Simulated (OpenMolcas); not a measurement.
# Multiconfigurational calculation, with input and output: Cu³⁺

Cu³⁺, among 4 point charges of −2.5 e at 2.33 Å, square (D4h), whose field is part of the energies. Computed at this level: state-averaged CASSCF, active space 8 electrons in the shell 3d, basis ANO-RCC-VTZP, DKH2 scalar Hamiltonian, spin-orbit coupling by RASSI with atomic mean-field integrals (OpenMolcas).

**The input**
```
&GATEWAY
Coord
1

Cu 0.0 0.0 0.0
Basis=ANO-RCC-VTZP
Group=XYZ
NoMove
AngMom=0.0 0.0 0.0
AMFI
XField
2 Angstrom 0
2.330000 0.000000 0.000000 -2.500000
0.000000 2.330000 0.000000 -2.500000
&SEWARD
&RASSCF
FileOrb=start.orb
Symmetry=1
Spin=3
nActEl=8 0 0
Inactive=3 6
Ras2=5 0
CIRoot=10 10 1
SDav=10
CIMx=300
Iter=120 100
PrWF=0.3
OrbListing=Nothing
MaxOrb=0
>>> COPY $Project.JobIph JOB001
&RASSCF
FileOrb=start.orb
Symmetry=1
Spin=1
nActEl=8 0 0
Inactive=3 6
Ras2=5 0
CIRoot=15 15 1
SDav=15
CIMx=300
Iter=120 100
PrWF=0.3
OrbListing=Nothing
MaxOrb=0
>>> COPY $Project.JobIph JOB002
&RASSI
NrOfJobIphs=2 10 15
1 2 3 4 5 6 7 8 9 10
1 2 3 4 5 6 7 8 9 10 11 12 13 14 15
IphNames
JOB001
JOB002
EJob
SpinOrbit
DIPRint=1.0
SOCoupling=1000.0
Subsets=2
Property=9
'ANGMOM' 1 'ANGMOM' 2 'ANGMOM' 3 'MLTPL  1' 1 'MLTPL  1' 2 'MLTPL  1' 3
'AMFI' 1 'AMFI' 2 'AMFI' 3
SOProperty=3
'ANGMOM' 1 'ANGMOM' 2 'ANGMOM' 3
```

The file start.orb holds starting orbitals from an earlier step. A driver script formed the levels outside the program, from RASSI's spin-orbit matrix and the active-space energies, averaged over the components of each term or state.

Hardware: 1 thread of Arm Neoverse V1, 24 GiB of memory available, shared host.

Run as:
```bash
OMP_NUM_THREADS=1 MOLCAS_MEM=1689 MOLCAS_PROJECT=a pymolcas a.inp > a.log  # once for each step of the input, in one work folder
```

**Output (extracts)**
```
--- SEWARD ---
Basis set label: CU.ANO-RCC...6S5P3D2F1G.

      Electronic valence basis set:
      ------------------
      Associated Effective Charge  29.000000 au
      Associated Actual Charge     29.000000 au
      Nuclear Model: Point charge

      Shell  nPrim  nBasis  Cartesian Spherical Contaminant
         s      21       6        X
         p      15       5        X
         d      10       3                 X
         f       6       2                 X
         g       4       1                 X
                  Relativistic Douglas-Kroll-Hess integrals:
                    - DKH order of Hamiltonian: 2
                    - DKH order of Properties : 0
                  Atomic mean-field integrals
--- RASSCF ---
Wave function specifications:
      -----------------------------

      Number of closed shell electrons          18
      Number of electrons in active shells       8
      Max number of holes in RAS1 space          0
      Max nr of electrons in RAS3 space          0
      Number of inactive orbitals                9
      Number of active orbitals                  5
      Number of secondary orbitals              45
      Spin quantum number                      1.0
      State symmetry                             1
Orbital specifications:
      -----------------------

      Symmetry species                           1   2
                                                ag  au
      Frozen orbitals                            0   0
      Inactive orbitals                          3   6
      Active orbitals                            5   0
      RAS1 orbitals                              0   0
      RAS2 orbitals                              5   0
      RAS3 orbitals                              0   0
      Secondary orbitals                        22  23
      Deleted orbitals                           0   0
      Number of basis functions                 30  29
      Number of CSFs                            10
      Number of root(s) required                10
      Iter CI   SX   CI       RASSCF       Energy    max ROT     max BLB   max BLB  Level Ln srch  Step   QN
          iter iter root      energy       change     param      element    value   shift minimum  type update
 Nr of preliminary CI iterations:   1
      Total energies have been shifted. Add                -1000.00 au
        1   1   10    0  -657.27887647    0.00E+00  -1.61E-01*   8  16 1  8.08E-01*  0.00   0.00    SX    NO
        2   1   12    0  -657.65299477   -3.74E-01* -5.87E-02    6  12 2  4.66E-01*  0.00   0.00    SX    NO
        3   1   11    0  -657.71525523   -6.23E-02* -5.59E-02    4  10 2 -2.75E-01*  0.00   0.00    SX    NO
        4   1   11    0  -657.74109567   -2.58E-02* -4.24E-02    6  12 2  2.15E-01*  0.00   0.00    SX    NO
        5   1   11    0  -657.75310305   -1.20E-02* -1.71E-02    4  10 2 -1.64E-01*  0.00   0.56    LS   YES
        6   1   10    0  -657.77205083   -1.89E-02*  2.36E-03    5  13 1  1.24E-02*  0.00   1.09    QN   YES
        7   1    7    0  -657.77219100   -1.40E-04* -1.60E-04    6  12 2  7.59E-04*  0.00   0.98    QN   YES
        8   1    6    0  -657.77219126   -2.52E-07* -5.37E-05    6  11 1 -1.01E-04*  0.00   1.18    QN   YES
        9   1    5    0  -657.77219127   -1.12E-08*  6.37E-06    5  11 2 -1.28E-05   0.00   1.07    QN   YES
       10   1    3    0  -657.77219127   -1.72E-10   7.39E-07    3  11 1  3.08E-06   0.00   1.12    QN   YES
      Convergence after 10 iterations
       11   1    3    0  -657.77219127   -2.05E-12   7.39E-07    6  12 2 -3.54E-07   0.00   1.12    QN   YES
      Natural orbitals and occupation numbers for root  1
      sym 1:   1.655728   1.344272   2.000000   1.655728   1.344272
      Natural orbitals and occupation numbers for root  2
      sym 1:   1.655728   1.655728   2.000000   1.344272   1.344272
      Natural orbitals and occupation numbers for root  3
      sym 1:   2.000000   2.000000   1.000000   2.000000   1.000000
::    RASSCF root number  1 Total energy:  -1657.81128837
::    RASSCF root number  2 Total energy:  -1657.81128837
::    RASSCF root number  3 Total energy:  -1657.80590555
::    RASSCF root number  4 Total energy:  -1657.80094957
::    RASSCF root number  5 Total energy:  -1657.80068035
::    RASSCF root number  6 Total energy:  -1657.79959252
::    RASSCF root number  7 Total energy:  -1657.79959252
::    RASSCF root number  8 Total energy:  -1657.71766244
::    RASSCF root number  9 Total energy:  -1657.68747649
::    RASSCF root number 10 Total energy:  -1657.68747649
--- RASSCF ---
Wave function specifications:
      -----------------------------

      Number of closed shell electrons          18
      Number of electrons in active shells       8
      Max number of holes in RAS1 space          0
      Max nr of electrons in RAS3 space          0
      Number of inactive orbitals                9
      Number of active orbitals                  5
      Number of secondary orbitals              45
      Spin quantum number                      0.0
      State symmetry                             1
Orbital specifications:
      -----------------------

      Symmetry species                           1   2
                                                ag  au
      Frozen orbitals                            0   0
      Inactive orbitals                          3   6
      Active orbitals                            5   0
      RAS1 orbitals                              0   0
      RAS2 orbitals                              5   0
      RAS3 orbitals                              0   0
      Secondary orbitals                        22  23
      Deleted orbitals                           0   0
      Number of basis functions                 30  29
      Number of CSFs                            15
      Number of root(s) required                15
      Iter CI   SX   CI       RASSCF       Energy    max ROT     max BLB   max BLB  Level Ln srch  Step   QN
          iter iter root      energy       change     param      element    value   shift minimum  type update
 Nr of preliminary CI iterations:   1
      Total energies have been shifted. Add                -1000.00 au
        1   1    9    0  -657.67328411    0.00E+00   3.36E-03    6  14 1 -1.08E-02*  0.00   0.00    SX    NO
        2   1    9    0  -657.67338410   -1.00E-04* -1.42E-03    4  12 2 -8.78E-03*  0.00   0.00    SX    NO
        3   1    9    0  -657.67339928   -1.52E-05* -1.24E-03    4  12 2  5.74E-03*  0.00   0.00    SX    NO
        4   1    9    0  -657.67340829   -9.00E-06* -9.78E-04    4  12 2 -4.80E-03*  0.00   0.00    SX    NO
        5   1    8    0  -657.67341408   -5.79E-06* -4.35E-04    4  12 2  3.82E-03*  0.00   0.55    LS   YES
        6   1    5    0  -657.67342450   -1.04E-05*  5.77E-06    3  11 1  1.60E-05   0.00   1.00    QN   YES
        7   1    4    0  -657.67342450   -4.22E-10   2.17E-06    3  11 1  4.15E-06   0.00   1.22    QN   YES
      Convergence after  7 iterations
        8   1    4    0  -657.67342450   -1.98E-11   2.17E-06    6  11 1 -4.18E-07   0.00   1.22    QN   YES
      Natural orbitals and occupation numbers for root  1
      sym 1:   1.516412   1.841586   1.705721   1.841586   1.094695
      Natural orbitals and occupation numbers for root  2
      sym 1:   1.424875   1.424875   2.000000   1.575125   1.575125
      Natural orbitals and occupation numbers for root  3
      sym 1:   1.575125   1.575125   2.000000   1.424875   1.424875
::    RASSCF root number  1 Total energy:  -1657.73038528
::    RASSCF root number  2 Total energy:  -1657.72330355
::    RASSCF root number  3 Total energy:  -1657.72330355
::    RASSCF root number  4 Total energy:  -1657.71358182
::    RASSCF root number  5 Total energy:  -1657.71018031
::    RASSCF root number  6 Total energy:  -1657.70177910
::    RASSCF root number  7 Total energy:  -1657.70131633
::    RASSCF root number  8 Total energy:  -1657.67793190
::    RASSCF root number  9 Total energy:  -1657.67793190
::    RASSCF root number 10 Total energy:  -1657.66081628
::    RASSCF root number 11 Total energy:  -1657.65953721
::    RASSCF root number 12 Total energy:  -1657.65026385
::    RASSCF root number 13 Total energy:  -1657.65026385
::    RASSCF root number 14 Total energy:  -1657.64708198
::    RASSCF root number 15 Total energy:  -1657.47369068
--- RASSI ---
SPIN-FREE ENERGIES:
  (Shifted by EMIN (a.u.) =      -1657.8112883677)

 SF State       Relative EMIN(au)   Rel lowest level(eV)    D:o, cm**(-1)      L_eff

     1             0.0000000000        0.0000000000              0.0000         3.0
     2             0.0000000000        0.0000000000              0.0000         3.0
     3             0.0053828150        0.1464738588           1181.3913         3.0
     4             0.0103387933        0.2813328985           2269.1029         3.0
     5             0.0106080156        0.2886588107           2328.1903         2.9
     6             0.0116958502        0.3182602981           2566.9424         3.0
     7             0.0116958502        0.3182602981           2566.9424         3.0
    11             0.0809030879        2.2014851742          17756.1754         2.1
    12             0.0879848196        2.3941889092          19310.4358         2.1
    13             0.0879848196        2.3941889092          19310.4358         2.1
     8             0.0936259244        2.5476911926          20548.5153         1.2
    14             0.0977065496        2.6587306600          21444.1090         2.1
    15             0.1011080529        2.7512902787          22190.6526         2.1
    16             0.1095092697        2.9798990341          24034.5066         4.0
    17             0.1099720419        2.9924917074          24136.0733         4.0
     9             0.1238118732        3.3690927031          27173.5652         1.1
    10             0.1238118732        3.3690927031          27173.5652         1.1
    18             0.1333564652        3.6288142820          29268.3610         4.0
    19             0.1333564652        3.6288142820          29268.3610         4.0
    20             0.1504720915        4.0945542011          33024.8068         3.9
    21             0.1517511594        4.1293594128          33305.5298         4.0
    22             0.1610245191        4.3817003852          35340.7970         4.0
    23             0.1610245191        4.3817003852          35340.7970         4.0
    24             0.1642063918        4.4682835520          36039.1373         4.0
    25             0.3375976903        9.1865011466          74094.1286         0.1
     Dipole printing threshold changed to   1.00000000E+00
Eigenvalues of complex Hamiltonian:
   -----------------------------------
  (Shifted by EMIN (a.u.) =      -1657.8112883677)

 SO State       Relative EMIN(au)   Rel lowest level(eV)    D:o, cm**(-1)     J-value

     1            -0.0061844155        0.0000000000              0.0000         1.6
     2            -0.0061436325        0.0011097625              8.9508         1.6
     3            -0.0025014759        0.1002178945            808.3118         2.7
     4            -0.0025014759        0.1002178945            808.3118         2.7
     5            -0.0001927394        0.1630418138           1315.0209         3.3
     6             0.0042213653        0.2831557227           2283.8049         2.9
     7             0.0049501071        0.3029857968           2443.7453         3.7
     8             0.0049501071        0.3029857968           2443.7453         3.7
     9             0.0049797487        0.3037923853           2450.2508         3.9
    10             0.0052812221        0.3119958933           2516.4166         1.8
    11             0.0052812221        0.3119958933           2516.4166         1.8
    12             0.0055489193        0.3192803072           2575.1693         2.8
    13             0.0086929476        0.4048336737           3265.2038         1.6
    14             0.0117415804        0.4877912001           3934.3014         2.8
    15             0.0117415804        0.4877912001           3934.3014         2.8
    16             0.0121352370        0.4985031406           4020.6990         2.2
    17             0.0136139513        0.5387410063           4345.2393         3.0
    18             0.0157779779        0.5976271712           4820.1882         1.6
    19             0.0177406846        0.6510351417           5250.9525         1.8
    20             0.0177406846        0.6510351417           5250.9525         1.8
    21             0.0183943006        0.6688209391           5394.4047         2.0
    22             0.0801200277        2.3484635391          18941.6359         2.0
    23             0.0854548190        2.4936306078          20112.4872         1.8
    24             0.0854548190        2.4936306078          20112.4872         1.8
    25             0.0946217570        2.7430756974          22124.3976         1.8
    26             0.0962849173        2.7883325937          22489.4190         1.6
    27             0.0962849173        2.7883325938          22489.4190         1.6
    28             0.0968060222        2.8025125807          22603.7884         1.1
    29             0.0998938221        2.8865358971          23281.4821         1.1
    30             0.1096542876        3.1521316929          25423.6567         1.6
    31             0.1101289783        3.1650486865          25527.8392         1.6
    32             0.1230443765        3.5164945733          28362.4415         1.1
    33             0.1233403439        3.5245482576          28427.3988         1.1
    34             0.1242260764        3.5486502661          28621.7946         1.3
    35             0.1242260764        3.5486502661          28621.7946         1.3
    36             0.1258616305        3.5931559624          28980.7573         1.1
    37             0.1259393778        3.5952715737          28997.8208         0.9
    38             0.1334860112        3.8006259281          30654.1154         2.9
    39             0.1334860112        3.8006259281          30654.1154         2.9
    40             0.1506572529        4.2678792185          34422.7674         3.5
    41             0.1519108958        4.3019925816          34697.9102         3.5
Weights of the five most important spin-orbit-free states for each spin-orbit state.

 SO State  Total energy (au)           Spin-free states, spin, and weights
 -------------------------------------------------------------------------------------------------------
    1        -0.006184       1 1.0  0.4964    2 1.0  0.4964    5 1.0  0.0026    7 1.0  0.0017    6 1.0  0.0017
    2        -0.006144       1 1.0  0.4964    2 1.0  0.4964    7 1.0  0.0030    6 1.0  0.0030   16 0.0  0.0012
    3        -0.002501       2 1.0  0.6872    3 1.0  0.2324    4 1.0  0.0708    5 1.0  0.0058    6 1.0  0.0025
    4        -0.002501       1 1.0  0.6872    3 1.0  0.2324    4 1.0  0.0708    5 1.0  0.0058    7 1.0  0.0025
    5        -0.000193       3 1.0  0.5086    2 1.0  0.1797    1 1.0  0.1797    6 1.0  0.0657    7 1.0  0.0657
    6         0.004221       4 1.0  0.3710    2 1.0  0.2428    1 1.0  0.2428    6 1.0  0.0712    7 1.0  0.0712
    7         0.004950       7 1.0  0.4010    5 1.0  0.3323    4 1.0  0.1042    6 1.0  0.0831    3 1.0  0.0605
    8         0.004950       6 1.0  0.4010    5 1.0  0.3323    4 1.0  0.1042    7 1.0  0.0831    3 1.0  0.0605
    9         0.004980       5 1.0  0.6131    7 1.0  0.1928    6 1.0  0.1928   11 0.0  0.0007   24 0.0  0.0005
   10         0.005281       3 1.0  0.5135    4 1.0  0.1775    2 1.0  0.1514    1 1.0  0.1368    5 1.0  0.0177
   11         0.005281       3 1.0  0.5135    4 1.0  0.1775    1 1.0  0.1514    2 1.0  0.1368    5 1.0  0.0177
   12         0.005549       1 1.0  0.2224    2 1.0  0.2224    7 1.0  0.2115    6 1.0  0.2115    4 1.0  0.1301
```

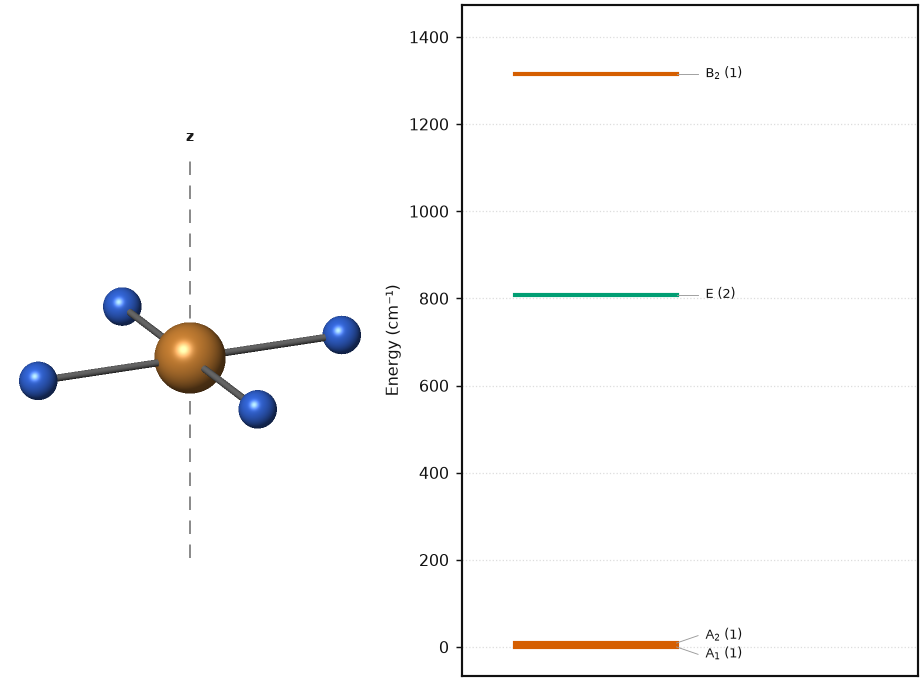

Cu³⁺ (3d⁸) among 4 point charges of −2.5 e at 2.33 Å, arranged as: square (D4h), with its levels. Labels give the representation in O, Td, D4 or D3 as the site allows (double group for half-integer spin) where it could be assigned and, in brackets, the degeneracy; spin-free states, where drawn, share the zero of the spin-orbit levels. The ground level is A₁, non-degenerate, 100 % from states of spin multiplicity 3. The next level lies at 9.0 cm⁻¹ (A₂).

**Summary**

- outcome: converged
- energy of the lowest spin-free term: −1657.81129 hartree
- energy of the lowest spin-orbit level: −1657.81747 hartree
- largest spread among components of a term: 0.0 cm⁻¹
- wall time: 5.5 s

**Notes**

Without dynamic correlation the splittings between terms come out too large, often by 20 to 50 %. Limits: point charges lack covalency, field too small at true ligand charges.
